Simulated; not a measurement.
Run report: C₄H₆As₂O₄W, geometry relaxation

- system: C₄H₆As₂O₄W (trans-W(AsH3)2(CO)4), multiplicity 3
- method: UKS r2SCAN-D4/def2-SVP

The geometry: r2SCAN-D4/def2-SVP start. Figures and captions count atoms from 1; the log counts them from 0 in places.

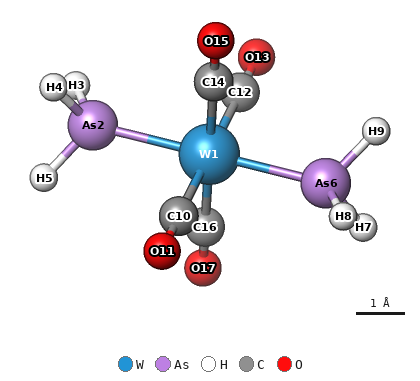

Figure 1. The structure as given in the input (ball-and-stick view, seen at a tilt; atoms are numbered from 1 in the order of the input). Sticks mark near contacts.

## Input file
```yaml
crystal:
  periodic: [false, false, false]
  atoms:
    - {symbol: W, position_ang: [-0.002337, -0.002420, -0.000001]}
    - {symbol: As, position_ang: [-0.006901, -0.001710, 2.557705]}
    - {symbol: H, position_ang: [-1.292971, -0.215821, 3.331041]}
    - {symbol: H, position_ang: [0.457182, 1.218982, 3.327202]}
    - {symbol: H, position_ang: [0.824461, -1.012713, 3.321412]}
    - {symbol: As, position_ang: [0.008628, 0.002964, -2.557700]}
    - {symbol: H, position_ang: [-0.300796, -1.260655, -3.335635]}
    - {symbol: H, position_ang: [1.263525, 0.374816, -3.322433]}
    - {symbol: H, position_ang: [-0.933849, 0.911115, -3.321568]}
    - {symbol: C, position_ang: [2.050099, -0.009794, 0.013884]}
    - {symbol: O, position_ang: [3.206942, -0.013014, 0.009946]}
    - {symbol: C, position_ang: [-2.054820, 0.006158, -0.013001]}
    - {symbol: O, position_ang: [-3.211549, 0.011706, -0.008259]}
    - {symbol: C, position_ang: [0.005474, 2.050131, -0.004459]}
    - {symbol: O, position_ang: [0.010439, 3.206963, 0.002463]}
    - {symbol: C, position_ang: [-0.009852, -2.054994, 0.003592]}
    - {symbol: O, position_ang: [-0.013665, -3.211706, -0.004190]}
basis:
  gaussian: {orbitals: def2-SVP}
magnetization: {spin_polarized: true, initial_magnetization: 2}
hamiltonian: {xc: r2scan, dispersion: d4}
scf: {lower_state_search: "off"}
output: {orbitals: {seedname: orbitals}}
relax: {f_tol: 0.03, max_steps: 70}
```

Machine: 4 threads of Intel Xeon, 15 GiB of memory available, shared host.

Launched with:
```bash
dft run in.yaml --threads 4 --pin off --events-out ev --progress --plain --max-ram 6963MiB
```

## The program's output
```
Functional definition: r2SCAN
  name "r2SCAN"
  cite "Furness, Kaplan, Ning, Perdew & Sun, J. Phys. Chem. Lett. 11, 8208 (2020) doi:10.1021/acs.jpclett.0c02405"
  cite "Furness, Kaplan, Ning, Perdew & Sun, J. Phys. Chem. Lett. 11, 9248 (2020) doi:10.1021/acs.jpclett.0c03077"
  parent r2scan
  parameter k0 = 0.174
  parameter k1 = 0.065
  parameter a1 = 4.9479
  exchange = r2scan_x(k0 = k0, k1 = k1, a1 = a1)
  correlation = r2scan_c
these checks for a lower state are left out or cut short: stability, starts, cluster_reference, orbital_swaps, neighbouring_geometries, increment
2585 factors; their error is unknown
mean field evaluation 1: about -135904.9830 eV, gradient 4.2e1 eV
mean field evaluation 2: about -135884.0635 eV, gradient 8.0e1 eV
mean field evaluation 4: about -135911.0341 eV, gradient 1.5e1 eV
mean field evaluation 8: about -135912.1990 eV, gradient 7.7e-1 eV
mean field evaluation 16: about -135912.0923 eV, gradient 3.9e-2 eV
mean field evaluation 32: about -135912.0925 eV, gradient 1.4e-4 eV
mean field -135912.09248200 eV, -4994.6772741885 hartree, gradient 4.4e-6 eV, S^2 2.004551; 0 other end points of the search recorded, 0 dependent functions left out
the calculation of the forces begins
reference -135912.09250458 eV, -4994.6772750182 hartree; 72, 70 occupied and 166, 168 virtual orbitals, 2585 factors
relax step   1: F+E_penalty+E_count = -135912.28722069 eV  Δ(F+E_penalty+E_count) = +0.000e0 eV  max|allowed force component| = 1.262e0 eV/Å  Δτ_max = 0.0000 Å  (40 SCF iters, accepted)
these checks for a lower state are left out or cut short: stability, starts, cluster_reference, orbital_swaps, neighbouring_geometries, increment
2585 factors; their error is unknown
mean field -135912.16231124 eV, -4994.6798403656 hartree, gradient 2.6e-6 eV, S^2 2.004723; 0 other end points of the search recorded, 0 dependent functions left out
the calculation of the forces begins
reference -135912.16233371 eV, -4994.6798411915 hartree; 72, 70 occupied and 166, 168 virtual orbitals, 2585 factors
relax step   2: F+E_penalty+E_count = -135912.35216716 eV  Δ(F+E_penalty+E_count) = -6.495e-2 eV  max|allowed force component| = 4.823e-1 eV/Å  Δτ_max = 0.1377 Å  (42 SCF iters, accepted)
these checks for a lower state are left out or cut short: stability, starts, cluster_reference, orbital_swaps, neighbouring_geometries, increment
2585 factors; their error is unknown
mean field evaluation 64: about -135912.1988 eV, gradient 7.3e-3 eV
mean field -135912.19879208 eV, -4994.6811810117 hartree, gradient 2.0e-6 eV, S^2 2.004676; 0 other end points of the search recorded, 0 dependent functions left out
the calculation of the forces begins
reference -135912.19881453 eV, -4994.6811818367 hartree; 72, 70 occupied and 166, 168 virtual orbitals, 2585 factors
relax step   3: F+E_penalty+E_count = -135912.39104723 eV  Δ(F+E_penalty+E_count) = -3.888e-2 eV  max|allowed force component| = 1.323e-1 eV/Å  Δτ_max = 0.0819 Å  (37 SCF iters, accepted)
these checks for a lower state are left out or cut short: stability, starts, cluster_reference, orbital_swaps, neighbouring_geometries, increment
2585 factors; their error is unknown
mean field -135912.19950138 eV, -4994.6812070781 hartree, gradient 5.7e-6 eV, S^2 2.004681; 0 other end points of the search recorded, 0 dependent functions left out
the calculation of the forces begins
reference -135912.19952383 eV, -4994.6812079031 hartree; 72, 70 occupied and 166, 168 virtual orbitals, 2585 factors
relax step   4: F+E_penalty+E_count = -135912.39161637 eV  Δ(F+E_penalty+E_count) = -5.691e-4 eV  max|allowed force component| = 1.468e-1 eV/Å  Δτ_max = 0.0240 Å  (31 SCF iters, accepted)
these checks for a lower state are left out or cut short: stability, starts, cluster_reference, orbital_swaps, neighbouring_geometries, increment
2585 factors; their error is unknown
mean field -135912.20131152 eV, -4994.6812735995 hartree, gradient 4.5e-6 eV, S^2 2.004680; 0 other end points of the search recorded, 0 dependent functions left out
the calculation of the forces begins
reference -135912.20133397 eV, -4994.6812744245 hartree; 72, 70 occupied and 166, 168 virtual orbitals, 2585 factors
relax step   5: F+E_penalty+E_count = -135912.39331414 eV  Δ(F+E_penalty+E_count) = -1.698e-3 eV  max|allowed force component| = 1.282e-2 eV/Å  Δτ_max = 0.0123 Å  (33 SCF iters, accepted)
```

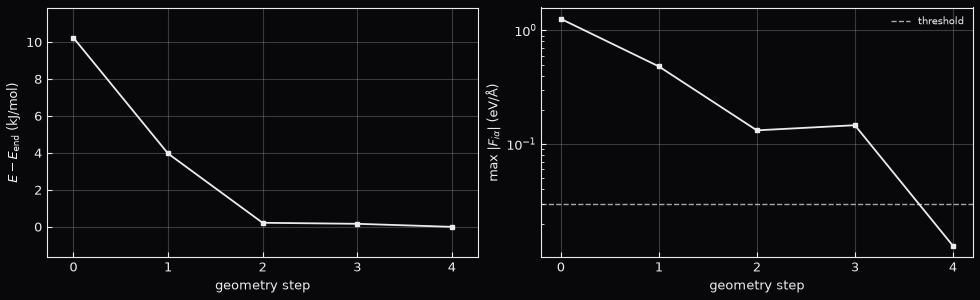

Figure 2. Progress of the relaxation, step by step (the first geometry is step 0 here and step 1 in the log).

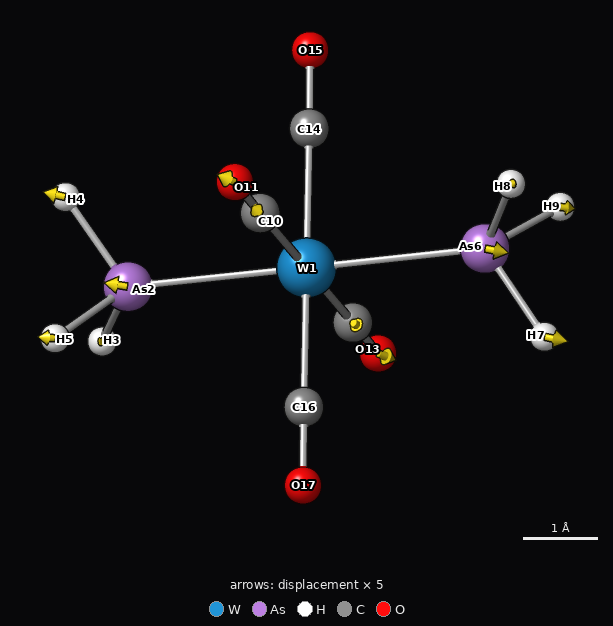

Figure 3. The starting structure with the displacements as yellow arrows, magnified 5 times (ball-and-stick view, seen at a tilt). The two geometries are laid on each other by the best rigid fit. The largest moves after the best rigid fit, 0.070 Å, are those of As2, As6 and H7. By element the largest moves are As 0.070 Å, H 0.070 Å, O 0.067 Å, C 0.047 Å, W 0.002 Å. Among the contacts that change: W1–As2 2.558 → 2.623 Å, W1–C10 2.052 → 2.097 Å, C10–O11 1.157 → 1.168 Å, W1–C14 2.053 → 2.048 Å. Among the angles that change: W1–As2–H3 120.8° → 118.0°. After 4 geometry steps the energy has fallen by 10.2 kJ/mol. Largest force component: 1.3 eV/Å at the start, 0.013 eV/Å at the end. (Atoms are counted from 1 in the order of the input.)

```
Total energy: -135912.39333659 eV, -4994.6883303909 hartree
Atom 0 at    -0.004079    -0.002040    -0.000149 Å, force    -0.000534     0.003240    -0.002977 eV/Å
Atom 1 at     0.015981     0.008483     2.623004 Å, force     0.004136     0.004848     0.000750 eV/Å
Atom 2 at    -1.299361    -0.214270     3.346930 Å, force     0.001727    -0.001872    -0.003584 eV/Å
Atom 3 at     0.477626     1.233755     3.388818 Å, force    -0.002095    -0.001909     0.001828 eV/Å
Atom 4 at     0.853223    -1.015306     3.364590 Å, force    -0.002926     0.000536    -0.002208 eV/Å
Atom 5 at    -0.008800    -0.011457    -2.623389 Å, force    -0.000423    -0.001694     0.000139 eV/Å
Atom 6 at    -0.315920    -1.277034    -3.401772 Å, force     0.001432     0.002304    -0.002453 eV/Å
Atom 7 at     1.272228     0.372728    -3.340598 Å, force    -0.003101     0.000396     0.003945 eV/Å
Atom 8 at    -0.960675     0.911560    -3.358744 Å, force     0.002378    -0.000823     0.002898 eV/Å
Atom 9 at     2.092487    -0.004780     0.026566 Å, force    -0.007259    -0.002712    -0.008309 eV/Å
Atom 10 at     3.259986    -0.006346     0.046883 Å, force     0.004028     0.001878     0.004448 eV/Å
Atom 11 at    -2.100389     0.004913    -0.024872 Å, force     0.006416    -0.005530     0.012816 eV/Å
Atom 12 at    -3.267806     0.008628    -0.045376 Å, force    -0.003218     0.001284    -0.006581 eV/Å
Atom 13 at     0.007788     2.045872     0.004407 Å, force     0.001279    -0.006445    -0.000831 eV/Å
Atom 14 at     0.014878     3.205740     0.012379 Å, force     0.000768     0.003790    -0.001575 eV/Å
Atom 15 at    -0.015393    -2.050331    -0.005147 Å, force    -0.001925     0.005857    -0.000331 eV/Å
Atom 16 at    -0.021764    -3.210107    -0.013532 Å, force    -0.000684    -0.003147     0.002027 eV/Å
Dipole moment:     0.002247    -0.000507    -0.001027 e Å
Checks for a lower state left out: stability, starts, cluster_reference, orbital_swaps, neighbouring_geometries, increment
```

## Trajectory as extended XYZ (Å, eV, eV/Å), 5 frames, from step=1 to step=5
```
17
Properties=species:S:1:pos:R:3:forces:R:3 step=1 energy=-135912.28722
W    -0.0023   -0.0024    0.0000   -0.0278   0.0188  -0.0064
As   -0.0069   -0.0017    2.5577    0.0730   0.0411   0.7410
H    -1.2930   -0.2158    3.3310   -0.1106  -0.0130  -0.0743
H     0.4572    1.2190    3.3272    0.0337   0.0583  -0.0038
H     0.8245   -1.0127    3.3214    0.0682  -0.0528  -0.0295
As    0.0086    0.0030   -2.5577   -0.0484  -0.0583  -0.7403
H    -0.3008   -1.2607   -3.3356   -0.0240  -0.0639  -0.0076
H     1.2635    0.3748   -3.3224    0.1056   0.0210   0.0707
H    -0.9338    0.9111   -3.3216   -0.0761   0.0450   0.0459
C     2.0501   -0.0098    0.0139   -0.3154   0.0121   0.0018
O     3.2069   -0.0130    0.0099    1.2566  -0.0069   0.0261
C    -2.0548    0.0062   -0.0130    0.3255  -0.0019   0.0014
O    -3.2115    0.0117   -0.0083   -1.2624   0.0045  -0.0264
C     0.0055    2.0501   -0.0045    0.0072  -0.3309   0.0448
O     0.0104    3.2070    0.0025    0.0000   0.3061  -0.0107
C    -0.0099   -2.0550    0.0036   -0.0034   0.3258  -0.0427
O    -0.0137   -3.2117   -0.0042   -0.0017  -0.3051   0.0100
17
Properties=species:S:1:pos:R:3:forces:R:3 step=2 energy=-135912.35217
W    -0.0092    0.0053   -0.0004    0.0435  -0.0797   0.0067
As    0.0353    0.0145    2.6878   -0.0737  -0.0200  -0.4823
H    -1.2943   -0.2108    3.3910    0.0891   0.0080   0.0232
H     0.4984    1.2427    3.4498   -0.0222  -0.0365   0.0045
H     0.8767   -1.0162    3.4190   -0.0549   0.0436  -0.0100
As   -0.0176   -0.0324   -2.6881    0.0411   0.1068   0.4791
H    -0.3249   -1.3004   -3.4640    0.0141   0.0312   0.0144
H     1.2769    0.3550   -3.3857   -0.0921  -0.0173  -0.0153
H    -0.9762    0.8974   -3.4104    0.0638  -0.0418  -0.0182
C     2.0989    0.0001    0.0489   -0.1576   0.0027  -0.0617
O     3.2667   -0.0032    0.0747   -0.0881   0.0007   0.0110
C    -2.1169    0.0120   -0.0477    0.1451   0.0065   0.0626
O    -3.2846    0.0157   -0.0725    0.0992  -0.0022  -0.0127
C     0.0025    2.0559    0.0228   -0.0085  -0.1597  -0.0409
O     0.0091    3.2153    0.0419    0.0036   0.0636   0.0032
C    -0.0182   -2.0459   -0.0238   -0.0018   0.1709   0.0380
O    -0.0227   -3.2051   -0.0435   -0.0006  -0.0770  -0.0014
17
Properties=species:S:1:pos:R:3:forces:R:3 step=3 energy=-135912.39105
W    -0.0019   -0.0121    0.0000   -0.0209   0.1323   0.0019
As    0.0110    0.0197    2.6143    0.0123  -0.0643   0.0839
H    -1.3027   -0.2030    3.3425    0.0079   0.0015  -0.0127
H     0.4746    1.2441    3.3809   -0.0031   0.0017  -0.0170
H     0.8492   -1.0049    3.3545   -0.0045   0.0077   0.0136
As   -0.0090   -0.0002   -2.6148    0.0013  -0.0669  -0.0843
H    -0.3167   -1.2684   -3.3890    0.0015   0.0095  -0.0214
H     1.2715    0.3811   -3.3356   -0.0060   0.0015   0.0136
H    -0.9612    0.9201   -3.3545    0.0058  -0.0012   0.0243
C     2.0932   -0.0143    0.0272   -0.0397  -0.0147  -0.0217
O     3.2601   -0.0154    0.0414    0.0699   0.0046   0.0149
C    -2.0967   -0.0020   -0.0258    0.0487  -0.0201   0.0235
O    -3.2636    0.0038   -0.0398   -0.0775   0.0051  -0.0161
C     0.0081    2.0371    0.0064    0.0061  -0.0433  -0.0006
O     0.0141    3.1967    0.0162   -0.0007   0.0238  -0.0025
C    -0.0122   -2.0613   -0.0068    0.0009   0.0285  -0.0026
O    -0.0176   -3.2209   -0.0171   -0.0020  -0.0061   0.0032
17
Properties=species:S:1:pos:R:3:forces:R:3 step=4 energy=-135912.39162
W    -0.0043    0.0087    0.0001   -0.0001  -0.1468  -0.0118
As    0.0152   -0.0033    2.6195    0.0066   0.0733   0.0380
H    -1.2991   -0.2246    3.3459   -0.0008  -0.0009  -0.0108
H     0.4772    1.2243    3.3812   -0.0025  -0.0067   0.0241
H     0.8519   -1.0246    3.3655    0.0001  -0.0029  -0.0231
As   -0.0077   -0.0219   -2.6197   -0.0018   0.0622  -0.0346
H    -0.3148   -1.2854   -3.4018    0.0000  -0.0044   0.0217
H     1.2728    0.3626   -3.3377   -0.0019   0.0013   0.0010
H    -0.9598    0.9021   -3.3534    0.0020  -0.0019  -0.0120
C     2.0914    0.0017    0.0262   -0.0127   0.0260  -0.0102
O     3.2587   -0.0010    0.0445    0.0268  -0.0073   0.0074
C    -2.0998    0.0123   -0.0248    0.0115   0.0232   0.0161
O    -3.2671    0.0154   -0.0432   -0.0254  -0.0078  -0.0095
C     0.0072    2.0567    0.0039    0.0003  -0.0018   0.0045
O     0.0140    3.2165    0.0119    0.0011  -0.0052  -0.0030
C    -0.0150   -2.0398   -0.0049   -0.0026   0.0158   0.0000
O    -0.0210   -3.1995   -0.0135   -0.0005  -0.0161   0.0020
17
Properties=species:S:1:pos:R:3:forces:R:3 step=5 energy=-135912.39331
W    -0.0041   -0.0020   -0.0001   -0.0005   0.0032  -0.0030
As    0.0160    0.0085    2.6230    0.0041   0.0048   0.0008
H    -1.2994   -0.2143    3.3469    0.0017  -0.0019  -0.0036
H     0.4776    1.2338    3.3888   -0.0021  -0.0019   0.0018
H     0.8532   -1.0153    3.3646   -0.0029   0.0005  -0.0022
As   -0.0088   -0.0115   -2.6234   -0.0004  -0.0017   0.0001
H    -0.3159   -1.2770   -3.4018    0.0014   0.0023  -0.0025
H     1.2722    0.3727   -3.3406   -0.0031   0.0004   0.0039
H    -0.9607    0.9116   -3.3587    0.0024  -0.0008   0.0029
C     2.0925   -0.0048    0.0266   -0.0073  -0.0027  -0.0083
O     3.2600   -0.0063    0.0469    0.0040   0.0019   0.0044
C    -2.1004    0.0049   -0.0249    0.0064  -0.0055   0.0128
O    -3.2678    0.0086   -0.0454   -0.0032   0.0013  -0.0066
C     0.0078    2.0459    0.0044    0.0013  -0.0064  -0.0008
O     0.0149    3.2057    0.0124    0.0008   0.0038  -0.0016
C    -0.0154   -2.0503   -0.0051   -0.0019   0.0059  -0.0003
O    -0.0218   -3.2101   -0.0135   -0.0007  -0.0031   0.0020
```

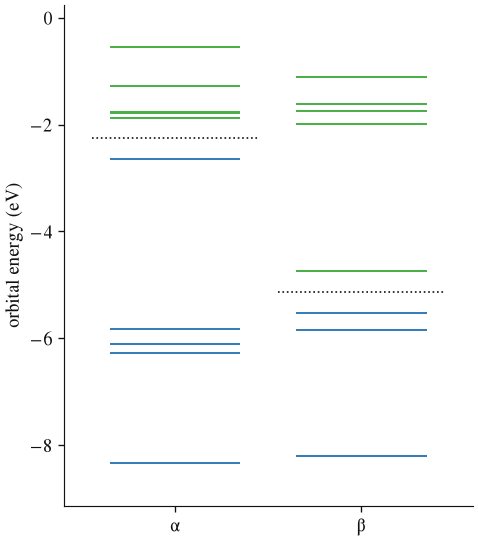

Figure 4. Orbital energies near the frontier for α and β spins; the dotted line parts filled from empty levels, and levels within 0.02 eV of each other stand side by side. α: highest filled −2.64 eV, lowest empty −1.87 eV, 0.77 eV apart; β: highest filled −5.53 eV, lowest empty −4.74 eV, 0.79 eV apart.

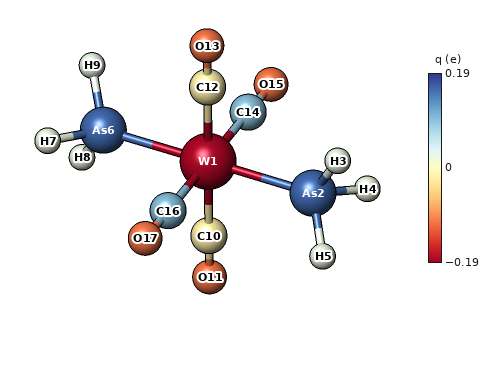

Figure 5. Mulliken charges, as the colour of each atom (ball-and-stick view, seen at a tilt; atoms are numbered from 1 in the order of the input; Mulliken charges depend strongly on the basis). By element: W −0.18, As +0.16, H +0.02 to +0.03, C −0.02 to +0.10 and O −0.11 e.

## Summary

```json
{"quantity": "outcome", "value": "converged"}
{"quantity": "total energy", "value": "−135912.3933 eV"}
{"quantity": "mean-field energy", "value": "−135912.2013 eV"}
{"quantity": "dispersion energy", "value": "−0.1920 eV"}
{"quantity": "⟨S²⟩", "value": "2.005"}
{"quantity": "HOMO (either spin)", "value": "−2.64 eV"}
{"quantity": "LUMO (either spin)", "value": "−4.74 eV"}
{"quantity": "largest force (length of the vector) at the end", "value": "0.015 eV/Å"}
{"quantity": "dipole moment", "value": "0.01 D"}
{"quantity": "wall time", "value": "53 s (CPU time 3.3 min)"}
{"quantity": "peak memory", "value": "0.69 GiB"}
```
